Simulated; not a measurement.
# Charge states of Sr_B in BP

Sr on a B site (Sr_B) in BP (F4̄3m), in a supercell of 54 atoms. The total energies were computed with r²SCAN. Formation energies are given with chemical potentials of the pure elements. For B that is the B-rich limit. Other conditions shift all charge states alike, by an amount that depends on the compounds of Sr too. The solid line is the lowest formation energy, dotted lines continue each charge state, and the slope is the charge.

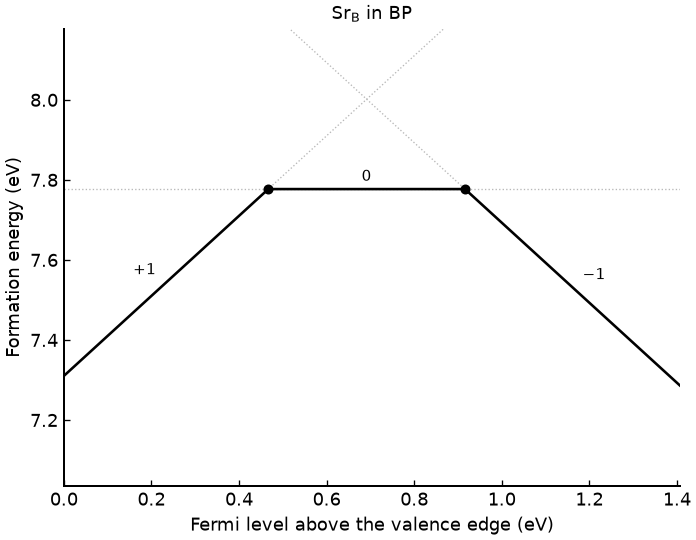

## Exercises

1. Which charge state is the lowest with the Fermi level 1.1 eV above the valence edge, and what does the defect cost there?
2. Where is the level ε(0/−1)?
3. Does it act as a donor or an acceptor when the Fermi level is in the middle of the gap?

## Answers

1. −1, at 7.59 eV.
2. 0.92 eV above the valence edge, which is 0.49 eV below the conduction edge.
3. Neither: it is neutral there.

Charge states from +1 to −1 were run. The corrections for finite cell size reach 0.56 eV. The gap is 1.41 eV in r²SCAN, as a rule still less than the measured one. The chemical potential of Sr is that of the pure element; where a compound with the host's elements holds it more firmly, the true limit is lower, which raises all these energies alike and leaves the levels alone.

Measured cost of this study's runs, whether or not they are used above, all on 4 threads of Arm Neoverse V2, shared host:

| run | level | formula | atoms | charge | k-mesh | cutoff | runs | wall time |
| --- | --- | --- | --- | --- | --- | --- | --- | --- |
| relaxation of atoms | r2SCAN | SrB26P27 | 54 | -1 | 2×2×2 | 500 eV | 1 | 4.6 min |
| relaxation of atoms | r2SCAN, spin-polarised | SrB26P27 | 54 | 0 | 2×2×2 | 500 eV | 1 | 15 min |
| relaxation of atoms | r2SCAN | SrB26P27 | 54 | +1 | 2×2×2 | 500 eV | 1 | 5.2 min |
| relaxation of atoms | r2SCAN, spin-polarised | SrB26P27 | 54 | +1 | 2×2×2 | 500 eV | 1 | 18 min |
| relaxation of atoms | r2SCAN, spin-polarised | SrB26P27 | 54 | -1 | 2×2×2 | 500 eV | 1 | 19 min |
| relaxation of atoms | r2SCAN | BP | 2 | 0 | 6×6×6 | 500 eV | 1 | 1.1 s |
| SCF, from a saved state | r2SCAN | SrB26P27 | 54 | -1 | 2×2×2 | 500 eV | 1 | 26 s |
| SCF, from a saved state | r2SCAN, spin-polarised | SrB26P27 | 54 | 0 | 2×2×2 | 500 eV | 4 | 84 s to 2.1 min each |
| SCF and fields at the nuclei, from a saved state | r2SCAN, spin-polarised | SrB26P27 | 54 | 0 | 2×2×2 | 500 eV | 1 | 52 s |
| SCF, from a saved state | r2SCAN | SrB26P27 | 54 | +1 | 2×2×2 | 500 eV | 1 | 26 s |
| SCF and fields at the nuclei, from a saved state | r2SCAN, spin-polarised | SrB26P27 | 54 | +1 | 2×2×2 | 500 eV | 1 | 67 s |
| SCF and fields at the nuclei, from a saved state | r2SCAN, spin-polarised | SrB26P27 | 54 | -1 | 2×2×2 | 500 eV | 1 | 52 s |
| SCF and bands | r2SCAN | BP | 2 | 0 | 6×6×6 | 500 eV | 1 | 1.8 s |
| place-levels (post-processing) | r2SCAN | SrB26P27 | 54 | 0 | – | – | 1 | 0.48 s |

Each time is that of one step. Some steps read the files of earlier runs, which need not all be listed here.
